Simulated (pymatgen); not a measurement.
# CsGeBr₃: X-ray and neutron lines compared

CsGeBr₃ (space group Pm3̄m, No. 221); a = 5.533 Å (computed by DFT). Both patterns were computed from this one structure by kinematic theory, for X-rays of 0.3542 Å and neutrons of 1.622 Å (nuclear scattering alone). The axis Q = 4π sin θ/λ doesn’t depend on the wavelength, so lines of the same planes stand at the same place.

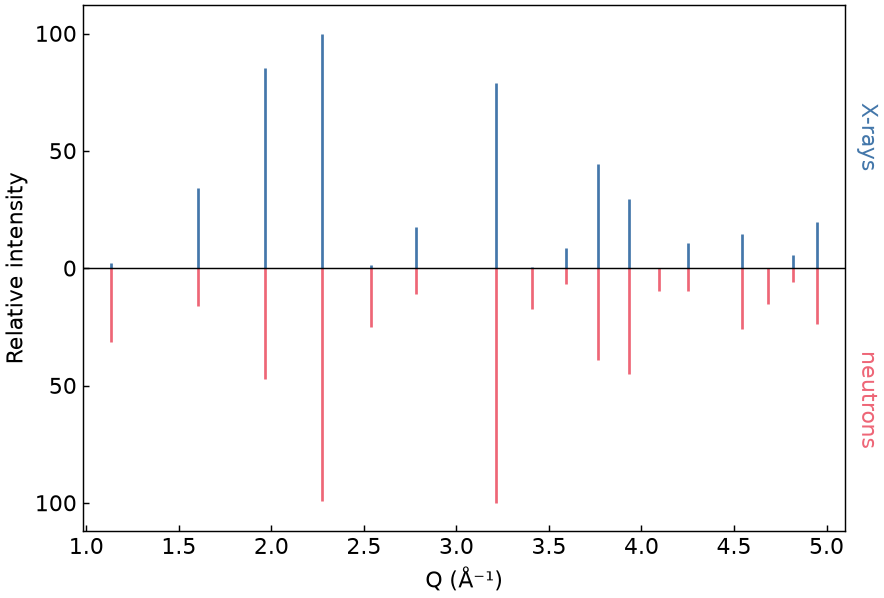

In the range that both cover, (200) (d = 2.767 Å) is the strongest line with X-rays and (220) (d = 1.956 Å) with neutrons. (100) goes from 2 % with X-rays to 31 % with neutrons. (111) goes from 85 % with X-rays to 47 % with neutrons. X-rays scatter from electrons, so Cs with 55 of them outweighs Ge with 32, and the atoms' scattering falls off towards high Q. Neutrons scatter from nuclei, without such a fall-off, and with scattering lengths that have nothing to do with the number of electrons: 5.4 fm for Cs, 6.8 fm for Br and 8.2 fm for Ge. The X-ray pattern was computed with the atoms at rest, the neutron pattern with B factors of 0.6 to 0.7 Å². Both patterns are scaled to their strongest line in the range shown; lines under about 1 % are missing. Whether CsGeBr₃ takes this structure at room conditions isn't tested here.

What the underlying runs cost (pymatgen, CsGeBr3), all on 1 thread of Arm Neoverse V2, shared host:

| run | wall time |
| --- | --- |
| X-ray powder pattern | 1.3 s |
| neutron powder pattern | 1.2 s |
